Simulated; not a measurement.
# Exchange in CrO₂, computed in two ways

CrO₂, tetragonal, space group P4₂/mnm (No. 136), with a = 4.421 Å and c = 2.917 Å. Both sets of couplings belong to the same ferromagnetic state, calculated with the PBEsol+U functional (a plane-wave cutoff of 420 eV and 6 × 6 × 8 k-points), with U = 2.8 eV on Cr d. One comes from small turns of the moments, whose directions were held while everything else could respond; the other from the magnetic force theorem: the moments turn rigidly by small angles and nothing else responds. Energies follow E = −Σ J(ij) e(i)·e(j) with each pair counted twice, so J > 0 favours parallel moments.

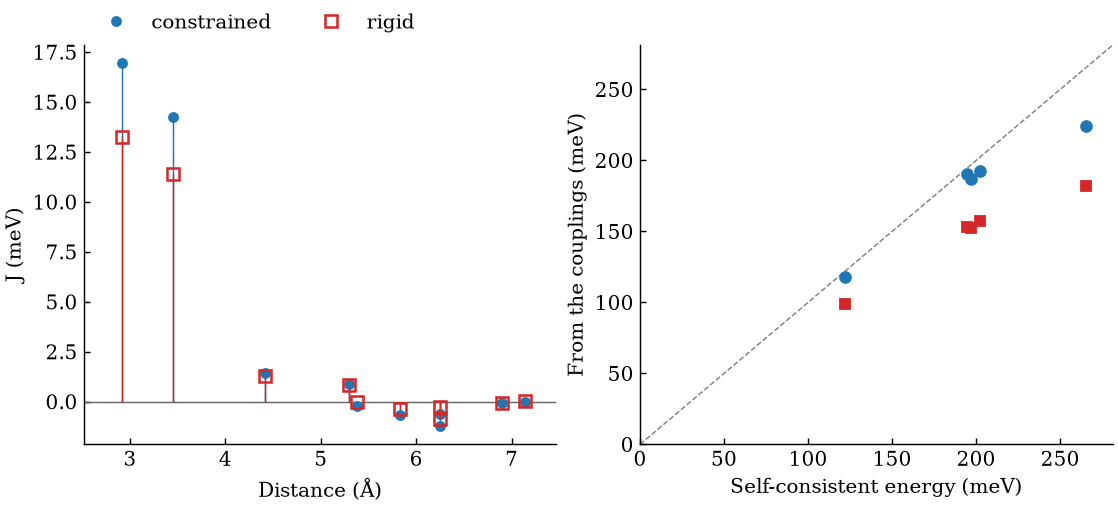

At 2.92 Å, where coupling is strongest, J is 16.9 meV with constrained and 13.3 meV with rigid moments. The second plot sets the energies of five other collinear orders, as the couplings predict them, against self-consistent runs (all per magnetic atom and from this state). The constrained set is off by 41.1 meV at most, the rigid one by 83.4 meV, and the constrained set is closer for every order. Rigid moments are the cheaper approximation; they can miss the size of a coupling and at times its sign. The measured Curie temperature is about 393 K (arXiv:cond-mat/0701671).

Wall times of the underlying runs (PBEsol+U, spin-polarised, CrO2, cutoff 420 eV), all on 4 threads of Arm Neoverse V1, shared host:

| run | atoms | k-mesh | runs | wall time |
| --- | --- | --- | --- | --- |
| SCF | 12 | 5×5×8 | 1 | 18 s |
| SCF | 6 | 6×6×8 | 1 | 6.6 s |
| SCF | 12 | 6×6×4 | 1 | 10 s |
| SCF | 12 | 5×5×10 | 1 | 13 s |
| SCF | 12 | 6×3×8 | 1 | 14 s |
| SCF, exchange couplings and bands, from a saved state | 6 | 6×6×8 | 2 | 15 s to 2.1 min each |

Each time is that of one step. Some steps read the files of earlier runs, which need not all be listed here.
